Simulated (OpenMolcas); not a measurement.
Run report: V³⁺, multiconfigurational calculation

System: V³⁺, among 4 point charges of −1 e at 2.05 Å, square (D4h), whose field is part of the energies.
Method: state-averaged SS-CASPT2, IPEA shift 0.25, imaginary shift 0.1 hartree, closed shells 3s 3p correlated, active space 2 electrons in the shell 3d, basis ANO-RCC-VTZP, DKH2 scalar Hamiltonian, spin-orbit coupling by RASSI with atomic mean-field integrals (OpenMolcas).

**The input**
```
&GATEWAY
Coord
1

V 0.0 0.0 0.0
Basis=ANO-RCC-VTZP
Group=XYZ
NoMove
AngMom=0.0 0.0 0.0
AMFI
XField
2 Angstrom 0
2.050000 0.000000 0.000000 -1.000000
0.000000 2.050000 0.000000 -1.000000
&SEWARD
&RASSCF
FileOrb=start.orb
Symmetry=1
Spin=3
nActEl=2 0 0
Inactive=3 6
Ras2=5 0
CIRoot=10 10 1
SDav=10
CIMx=300
Iter=120 100
PrWF=0.3
OrbListing=Nothing
MaxOrb=0
>>> COPY $Project.JobIph JOB001
&RASSCF
FileOrb=start.orb
Symmetry=1
Spin=1
nActEl=2 0 0
Inactive=3 6
Ras2=5 0
CIRoot=15 15 1
SDav=15
CIMx=300
Iter=120 100
PrWF=0.3
OrbListing=Nothing
MaxOrb=0
>>> COPY $Project.JobIph JOB002
&RASSI
NrOfJobIphs=2 10 15
1 2 3 4 5 6 7 8 9 10
1 2 3 4 5 6 7 8 9 10 11 12 13 14 15
IphNames
JOB001
JOB002
EJob
SpinOrbit
DIPRint=1.0
SOCoupling=1000.0
Subsets=2
Property=9
'ANGMOM' 1 'ANGMOM' 2 'ANGMOM' 3 'MLTPL  1' 1 'MLTPL  1' 2 'MLTPL  1' 3
'AMFI' 1 'AMFI' 2 'AMFI' 3
SOProperty=3
'ANGMOM' 1 'ANGMOM' 2 'ANGMOM' 3
>>> COPY JOB001 $Project.JobIph
&CASPT2
Multistate=10 1 2 3 4 5 6 7 8 9 10
NoMult
Frozen=2 3
IPEA=0.25
Imaginary=0.1
MaxIter=60
WThr=0.0 0.3 0.05
PrWF=0.5
NoMix
>>> COPY JOB002 $Project.JobIph
&CASPT2
Multistate=15 1 2 3 4 5 6 7 8 9 10 11 12 13 14 15
NoMult
Frozen=2 3
IPEA=0.25
Imaginary=0.1
MaxIter=60
WThr=0.0 0.3 0.05
PrWF=0.5
NoMix
```

The file start.orb holds starting orbitals from an earlier step. A driver script formed the levels outside the program, from RASSI's spin-orbit matrix and the CASPT2 energies (for multi-state variants, the effective Hamiltonian), averaged over the components of each term or state. The log and the time are those of the CASPT2 step.

Hardware: 1 CPU thread, shared host.

Launched with:
```bash
OMP_NUM_THREADS=1 MOLCAS_MEM=1689 MOLCAS_PROJECT=a pymolcas a.inp > a.log  # once for each step of the input, in one work folder
```

**Output (extracts)**
```
--- CASPT2 ---
Orbital specifications:
      -----------------------

      Symmetry species                           1   2
                                                ag  au
      Frozen orbitals                            2   3
      Inactive orbitals                          1   3
      Active orbitals                            5   0
      Secondary orbitals                        22  23
      Deleted orbitals                           0   0
      Number of basis functions                 30  29
Type of calculation                        SS-CASPT2
      Fock operator                              state-specific
      IPEA shift                                 0.25
      Real shift                                 0.00
      Imaginary shift                            0.10
      The input orbitals will be transformed to quasi-canonical
Reference energy:        -949.4939746140
      E2 (Non-variational):      -0.2940385172
      Shift correction:          -0.0000793988
      E2 (Variational):          -0.2941179160
      Total energy:            -949.7880925300
      Residual norm:              0.0000003053
      Reference weight:           0.95749
      Contributions to the CASPT2 correlation energy
      Active & Virtual Only:         -0.0058262961
      One Inactive Excited:          -0.1052217037
      Two Inactive Excited:          -0.1829905174
Reference energy:        -949.4909306600
      E2 (Non-variational):      -0.2969483423
      Shift correction:          -0.0000871483
      E2 (Variational):          -0.2970354906
      Total energy:            -949.7879661506
      Residual norm:              0.0000002430
      Reference weight:           0.95631
      Contributions to the CASPT2 correlation energy
      Active & Virtual Only:         -0.0062960528
      One Inactive Excited:          -0.1066955563
      Two Inactive Excited:          -0.1839567332
::    CASPT2 Root  1     Total energy:   -949.78809253
::    CASPT2 Root  2     Total energy:   -949.78796615
::    CASPT2 Root  3     Total energy:   -949.78796615
::    CASPT2 Root  4     Total energy:   -949.77781900
::    CASPT2 Root  5     Total energy:   -949.77171837
::    CASPT2 Root  6     Total energy:   -949.77171837
::    CASPT2 Root  7     Total energy:   -949.76686832
::    CASPT2 Root  8     Total energy:   -949.72449950
::    CASPT2 Root  9     Total energy:   -949.72449949
::    CASPT2 Root 10     Total energy:   -949.68640110
--- CASPT2 ---
Orbital specifications:
      -----------------------

      Symmetry species                           1   2
                                                ag  au
      Frozen orbitals                            2   3
      Inactive orbitals                          1   3
      Active orbitals                            5   0
      Secondary orbitals                        22  23
      Deleted orbitals                           0   0
      Number of basis functions                 30  29
Type of calculation                        SS-CASPT2
      Fock operator                              state-specific
      IPEA shift                                 0.25
      Real shift                                 0.00
      Imaginary shift                            0.10
      The input orbitals will be transformed to quasi-canonical
Reference energy:        -949.4319819941
      E2 (Non-variational):      -0.3081000843
      Shift correction:          -0.0000959361
      E2 (Variational):          -0.3081960203
      Total energy:            -949.7401780144
      Residual norm:              0.0000005020
      Reference weight:           0.95346
      Contributions to the CASPT2 correlation energy
      Active & Virtual Only:         -0.0136900190
      One Inactive Excited:          -0.1040079479
      Two Inactive Excited:          -0.1904021174
Reference energy:        -949.4290759283
      E2 (Non-variational):      -0.3070813035
      Shift correction:          -0.0000925931
      E2 (Variational):          -0.3071738966
      Total energy:            -949.7362498248
      Residual norm:              0.0000003565
      Reference weight:           0.95397
      Contributions to the CASPT2 correlation energy
      Active & Virtual Only:         -0.0132409277
      One Inactive Excited:          -0.1044025986
      Two Inactive Excited:          -0.1894377773
::    CASPT2 Root  1     Total energy:   -949.74017801
::    CASPT2 Root  2     Total energy:   -949.73624982
::    CASPT2 Root  3     Total energy:   -949.72843685
::    CASPT2 Root  4     Total energy:   -949.73262267
::    CASPT2 Root  5     Total energy:   -949.73262265
::    CASPT2 Root  6     Total energy:   -949.71176949
::    CASPT2 Root  7     Total energy:   -949.70948382
::    CASPT2 Root  8     Total energy:   -949.70948383
::    CASPT2 Root  9     Total energy:   -949.70509319
::    CASPT2 Root 10     Total energy:   -949.69585069
::    CASPT2 Root 11     Total energy:   -949.68578176
::    CASPT2 Root 12     Total energy:   -949.68578176
::    CASPT2 Root 13     Total energy:   -949.65604931
::    CASPT2 Root 14     Total energy:   -949.65671337
::    CASPT2 Root 15     Total energy:   -949.57590969
```

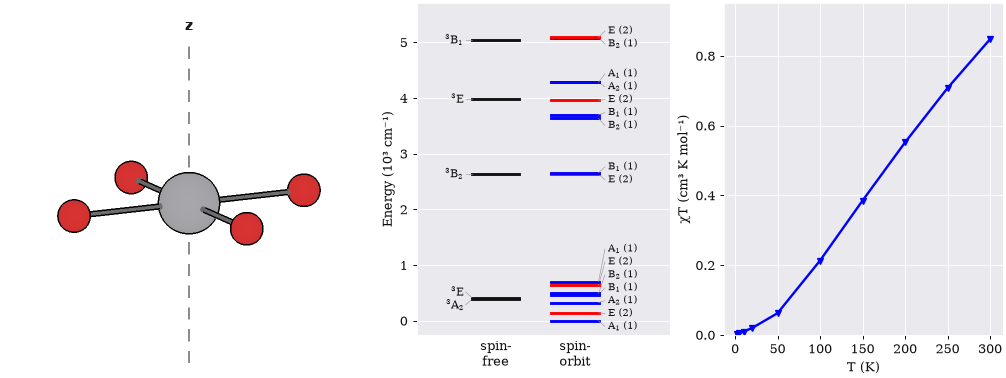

*V³⁺ (3d²) among 4 point charges of −1 e at 2.05 Å, arranged as: square (D4h), with its levels and susceptibility. Labels give the representation in O, Td, D4 or D3 as the site allows (double group for half-integer spin) where it could be assigned and, in brackets, the degeneracy; spin-free states, where drawn, share the zero of the spin-orbit levels. Powder susceptibility by Van Vleck's formula.*

The ground level is A₁, non-degenerate, 100 % from states of spin multiplicity 3. The next level lies at 144 cm⁻¹ (E). The lowest spin-free state is ³A₂, from the free-ion F term; of the same spin there follow at 28 cm⁻¹ (³E), 2,250 cm⁻¹ (³B₂) and 3,590 cm⁻¹ (³E) above it. χT is close to 0 cm³ K mol⁻¹ at 2 K and 0.848 at 300 K, an effective moment of 2.60 μB.

**Key numbers**

```
                                 quantity               value
                                  outcome           converged
      energy of the lowest spin-free term  −949.78809 hartree
    energy of the lowest spin-orbit level  −949.78986 hartree
                CASPT2 correlation energy     −0.2941 hartree
largest spread among components of a term            0.0 cm⁻¹
                  lowest reference weight               0.945
                                wall time               2.6 s
```

**Remarks**

To bear in mind: point charges lack covalency, field too small at true ligand charges.
